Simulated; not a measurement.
# Mo (Im-3m) as a conductor: channels at the Fermi level, part 3 of 3

Aim: how many channels does Mo (Im-3m) offer at the Fermi level, and how does that depend on direction?

unnamed code; plane-wave DFT, r2SCAN, PAW files; ballistic transport by layer matching (Landauer), zero bias.

So far, lead conductance per cell (G₀): step 3 (current along the normal of (100)) 1.56.

## (6) Current along the normal of (211)

System of this step: Mo. The structure is cubic, space group Im-3m (No. 229). The conventional cell has a = 3.147 Å, b = 3.147 Å, c = 3.147 Å, α = 90.00°, β = 90.00°, γ = 90.00°. Mo has 8 Mo at 2.73 Å nearest. built on the (2 1 1) plane.

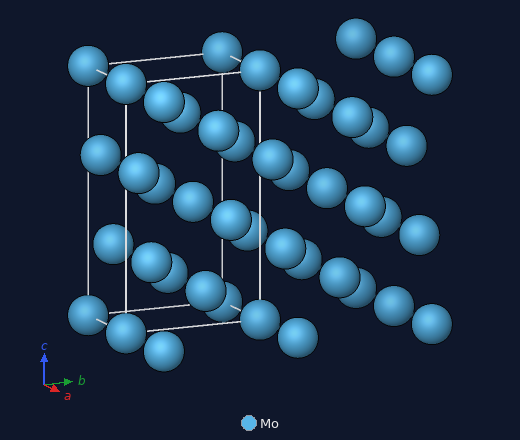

The cell of this step (molybdenum blue). 2×2×1 cells are drawn. Some periodic images of atoms are drawn too.

The input, input.yaml:

```yaml
crystal:
  lattice:
    - [2.7252347214, 0.0, 0.0]
    - [0.0, 4.4502896645, 0.0]
    - [0.0, 0.0, 7.7081278073]
  atoms:
    - { symbol: Mo, position: [0.0, 0.0, 0.0] }
    - { symbol: Mo, position: [0.3333333333, 0.5, 0.1666666667] }
    - { symbol: Mo, position: [0.6666666667, 0.0, 0.3333333333] }
    - { symbol: Mo, position: [0.0, 0.5, 0.5] }
    - { symbol: Mo, position: [0.3333333333, 0.0, 0.6666666667] }
    - { symbol: Mo, position: [0.6666666667, 0.5, 0.8333333333] }
hamiltonian:
  xc: r2scan
scf:
  occupations: { method: fermi_dirac, width: 0.05 }
kpoints:
  mp_grid: { grid: [14, 9, 5] }
output:
  transmission:
    leads: [[0, 0]]
    kmesh: [30, 18]
    e_range: [-0.27, 0.27]
    de: 0.036
```

Command:

```bash
dft run input.yaml --threads 2 --pin off --max-ram 4096MiB --backend cpu --events-out ev --progress --plain --runs-dir out
```

Numbers of over 12 decimals in the logs are rounded to 6 here.

The log of the run:

```text
[...]
Crystal: 6 atoms, lattice volume = 93.485 Å³
Basis set: ecut = 500 eV, 2349 PW (Γ), exchange–correlation on 80×144×240 points (64 copies of the dense FFT grid, shifted against one another)
Bands: 51, of which v1, the nominal top of the filled ones, is band 42 counted from 1 (41 counted from 0)
Symmetry: 24 space group operations
[...]
k-points: 180 of 630
[...]
SCF iter   1: F=—  HF=-29805.588754 eV  |F-HF|=—  |Δ(HF+E_count)|=         —  Δρ=9.61e-3  dr2=6.89e-2  dr2_τ=1.21e-1  ethr=1.77e-3  ⟨swp⟩=4.7  Hψ=30175  notcnv=0  defer=10
[...]
SCF iter   6: F=-29805.586581 eV  HF=-29805.586581 eV  |F-HF|=3.18e-9  |Δ(HF+E_count)|=   1.52e-7  Δρ=3.48e-6  dr2=2.76e-9  dr2_τ=1.38e-9  ethr=1.19e-10  ⟨swp⟩=4.5  Hψ=20206  notcnv=0
SCF 1 converged in 6 iterations: F = -29805.586581 eV  dr2 = 2.76e-9
[...]
transmission: 240 of 2400 steps passed
transmission: 480 of 2400 steps passed
[...]
transmission: 2400 of 2400 steps passed
SCF converged after 6 iterations
Free energy (F): -29805.586581 eV
[...]
Internal energy: -29805.558259 eV  (E = F + TS)
E sigma→0 (E₀):  -29805.572420 eV
Entropy (-TS):   -0.028321 eV (-4.720 meV/atom)
Fermi energy:    21.166744 eV
[...]
--- Band table (eV; the first three rows and the last of 180) ---
  k-point 0: bands = [... 38 lower, 18.7353, 19.6996, 19.7036, 19.7044, 22.0705, 22.0705, 22.7169, 23.0196, ... 5 higher]
  k-point 1: bands = [... 38 lower, 19.2942, 19.6294, 19.6642, 19.8552, 22.0468, 22.0779, 22.1201, 22.2054, ... 5 higher]
  k-point 2: bands = [... 38 lower, 19.4284, 19.5304, 20.0922, 20.3114, 21.0361, 21.0702, 22.2592, 22.4429, ... 5 higher]
  k-point 179: bands = [... 38 lower, 19.3269, 19.7605, 22.1062, 22.1702, 22.2286, 22.2600, 22.4342, 22.6612, ... 5 higher]
--- Transmission ---
  basis      : 121 plane waves across, 15 finite elements along
  points     : 160, standing for a mesh of 30 x 18
[...]
crystal 0  : Mo6, at the sites [0, 0], period 7.7081 Å: whole cells are its period
[...]
filled         : 13.6 meV over the level at which it is neutral
    channels       : 1.922222e0 a spin
[...]
```

It took 7.2 min on 2 threads of AMD EPYC 9R45, shared host; peak memory 1.1 GiB.

This step gave:

```yaml
free_energy: -29805.5866 eV
energy_at_zero_smearing: -29805.5724 eV
fermi_energy: 21.17 eV
cell_area: 12.13 Å²
ballistic_conductance_of_the_lead: 1.21e15 S/m²
estimated_errors_of_the_lead_s_conductance: 0, 4.8, 0.4 % (band edges, k-mesh, distance from neutral)
lead_conductance_per_cell: 1.900 G₀
```

Per spin. Table of open channels, zone mean, lead by energy, zero at the Fermi level:

| energy (eV) | open channels, zone mean, lead |
| --- | --- |
| -0.270 | 1.84 |
| -0.234 | 1.84 |
| -0.198 | 1.8 |
| -0.162 | 1.79 |
| -0.126 | 1.79 |
| -0.090 | 1.86 |
| -0.054 | 1.86 |
| -0.018 | 1.89 |
| 0.018 | 1.92 |
| 0.054 | 1.94 |
| 0.090 | 1.94 |
| 0.126 | 1.98 |
| 0.162 | 1.99 |
| 0.198 | 2.10 |
| 0.234 | 2.29 |
| 0.270 | 2.33 |

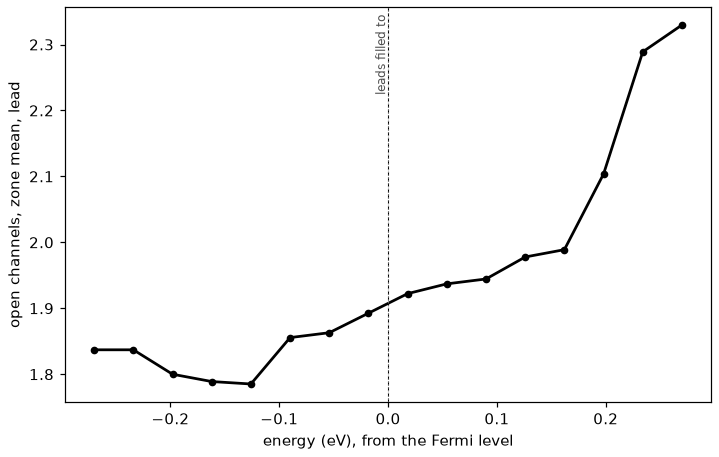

Open channels, zone mean, lead, plotted against energy.

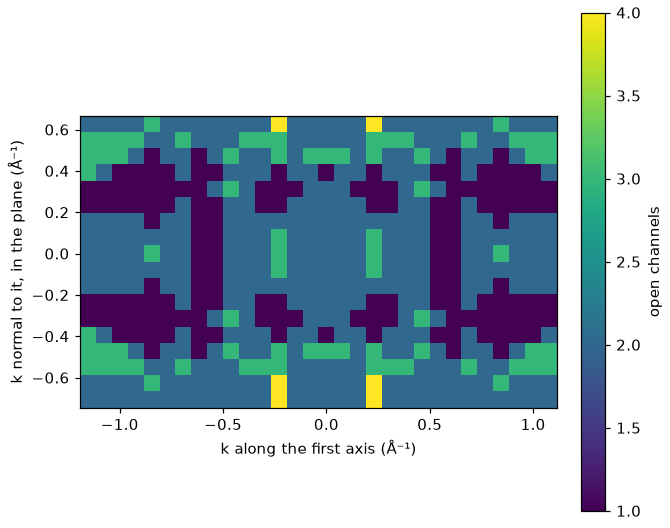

Open channels over k1 and k2. At -0.0180 eV from the Fermi level (the log's summary may quote the solved energy on the other side of it).

K parallel (0, 0); listed up to 1.5 Å⁻¹. The Im kz of the slowest decaying states by energy, zero at the Fermi level:

| energy (eV) | decay 1 (Å⁻¹) | decay 2 (Å⁻¹) | decay 3 (Å⁻¹) | decay 4 (Å⁻¹) |
| --- | --- | --- | --- | --- |
| -0.270 | 0.391 | 0.479 | 0.554 | 0.627 |
| -0.234 | 0.394 | 0.477 | 0.547 | 0.627 |
| -0.198 | 0.396 | 0.475 | 0.540 | 0.626 |
| -0.162 | 0.399 | 0.473 | 0.532 | 0.625 |
| -0.126 | 0.402 | 0.470 | 0.524 | 0.624 |
| -0.090 | 0.404 | 0.468 | 0.517 | 0.622 |
| -0.054 | 0.407 | 0.465 | 0.508 | 0.621 |
| -0.018 | 0.409 | 0.463 | 0.500 | 0.620 |
| 0.018 | 0.411 | 0.460 | 0.492 | 0.618 |
| 0.054 | 0.413 | 0.457 | 0.483 | 0.617 |
| 0.090 | 0.416 | 0.454 | 0.474 | 0.615 |
| 0.126 | 0.418 | 0.451 | 0.464 | 0.613 |
| 0.162 | 0.420 | 0.448 | 0.455 | 0.611 |
| 0.198 | 0.422 | 0.445 | 0.445 | 0.609 |
| 0.234 | 0.423 | 0.434 | 0.442 | 0.607 |
| 0.270 | 0.423 | 0.425 | 0.439 | 0.604 |

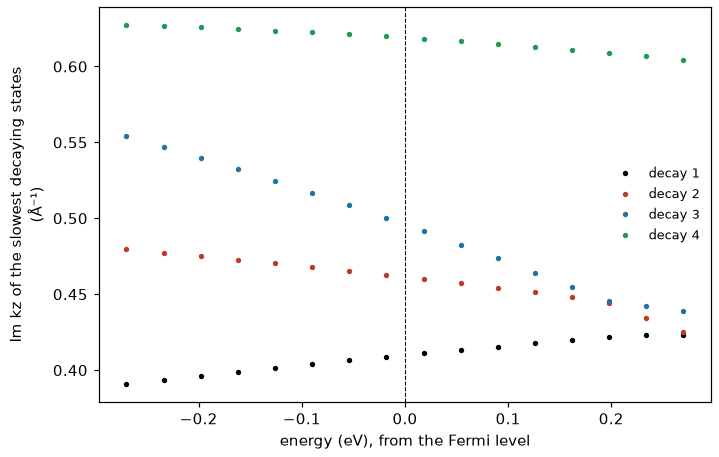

Im kz of the slowest decaying states against energy.

The ballistic conductance of the lead is 1.2e15 S/m², 2.0 % under the 1.2e15 S/m² of the last finished run, within the error estimates, leads' steps apart, of 4 and 4.8 %.

## (7) Figures of merit

This step: plane-wave DFT, r2SCAN, PAW files; ballistic transport by layer matching (Landauer), zero bias; Drude sums at 300 K from the states by energy.

Numbers from this step:

```
neutral level                                   : 0.01144 eV from the run's Fermi level
DOS at the Fermi level                          : 0.5420 states/eV a cell
DOS at the Fermi level per atom                 : 0.5420 states/eV an atom
plasma energies                                 : 8.716, 8.716, 8.716 eV
r.m.s. Fermi speed                              : 914131 m/s
resistivity × relaxation time, principal values : 6.44e-22, 6.44e-22, 6.44e-22 Ω m s
resistivity × relaxation time                   : 6.44e-22 Ω m s
```

Conductivity over relaxation time, 300 K, Cartesian axes of the cell (S/(m s)):

```
1552430000000000065536                  -2273                   2273
                 -2273 1552430000000000065536                   2273
                  2273                   2273 1552430000000000065536
```

Density of states, thermal kernel of 300 K against energy, zero at the neutral level; read off at these points:

| energy (eV) | density of states, thermal kernel of 300 K (states/eV a cell) |
| --- | --- |
| -1.40 | 0.781 |
| -1.20 | 0.610 |
| -1.00 | 0.536 |
| -0.80 | 0.496 |
| -0.60 | 0.478 |
| -0.40 | 0.478 |
| -0.20 | 0.497 |
| 0.00 | 0.542 |
| 0.20 | 0.736 |
| 0.40 | 0.855 |
| 0.60 | 0.899 |
| 0.80 | 0.956 |
| 1.00 | 1.04 |
| 1.20 | 1.20 |
| 1.30 | 1.25 |
| 1.40 | 1.24 |

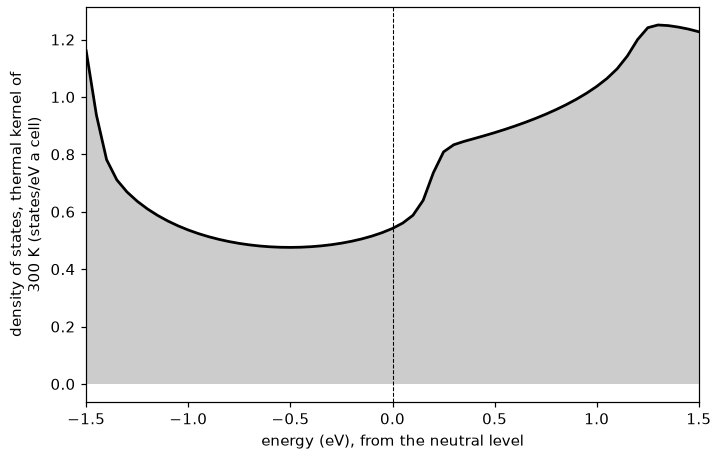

Density of states, thermal kernel of 300 K, plotted against energy.

Table of squared plasma energy, xx = yy = zz by chemical potential, zero at the neutral level:

| chemical potential (eV) | squared plasma energy, xx = yy = zz (eV²) |
| --- | --- |
| -1.50 | 95.7 |
| -1.25 | 87.6 |
| -1.00 | 82.1 |
| -0.75 | 78.3 |
| -0.50 | 76.1 |
| -0.25 | 75.3 |
| 0.00 | 76.0 |
| 0.25 | 81.3 |
| 0.50 | 93.4 |
| 0.75 | 102 |
| 1.00 | 108 |
| 1.25 | 107 |
| 1.50 | 101 |

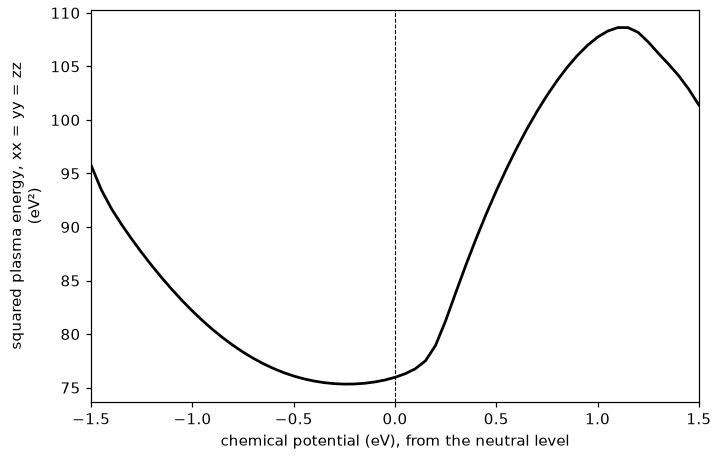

Squared plasma energy, xx = yy = zz, plotted against chemical potential.

The last column is rho x lambda for a spherical Fermi surface alone. Sharvin, by row:

| run | G per area (S/m²) | 0.75 / (G per area) (Ω m²) |
| --- | --- | --- |
| hkl100 | 1.22e15 | 6.13e-16 |
| hkl110 | 1.18e15 | 6.38e-16 |
| hkl111 | 1.24e15 | 6.05e-16 |
| hkl211 | 1.21e15 | 6.18e-16 |

## (8) Summary of results

| Item | Value |
| --- | --- |
| Sharvin conductance along the normal of (100) | 1.2e15 S/m² |
| Sharvin conductance along the normal of (110) | 1.2e15 S/m² |
| Sharvin conductance along the normal of (111) | 1.2e15 S/m² |
| Sharvin conductance along the normal of (211) | 1.2e15 S/m² |
| DOS at the Fermi level per atom | 0.542 states/eV an atom |
| r.m.s. Fermi speed | 9.1e5 m/s |
| resistivity × relaxation time | 6.4e-22 Ω m s |

Mo (Im-3m) conducts ballistically at 1.2 to 1.2×10¹⁵ S/m², near copper's free-electron value, G0 k_F²/4π = 1.14×10¹⁵ S/m² for k_F = 1.36 Å⁻¹. The mean over these directions is 1.2×10¹⁵ S/m²; for a spherical Fermi surface 3/(4 G/A) would give ρλ = 6.2×10⁻¹⁶ Ω m², and narrow wires want a small ρλ. The best direction conducts 5.4 % more than the worst; with an error estimate of up to 5.8 % on each value, that isn't resolved. This Fermi surface has several sheets, so the spherical formula is a guide alone. With the measured resistivity, 5.52 µΩ cm at 300 K (CRC Handbook of Chemistry and Physics, 84th ed., 2003, Electrical Resistivity of Pure Metals), ρτ gives a relaxation time of 12 fs and a mean free path near 11 nm. A ballistic conductance counts channels; it says nothing of how often electrons scatter. 1 further run is left out: refused by the program, or repeats without effect or without named leads.

[Logs are printed without paths, hosts, clocks, repeated set-up lines and the standing remarks that a program may print on its own settings, such as how far it seeks lower states.]

[Hosts, paths, dates, database ids (printed as entryN), source tags and the programs' standing remarks are cut or masked in the printed files.]
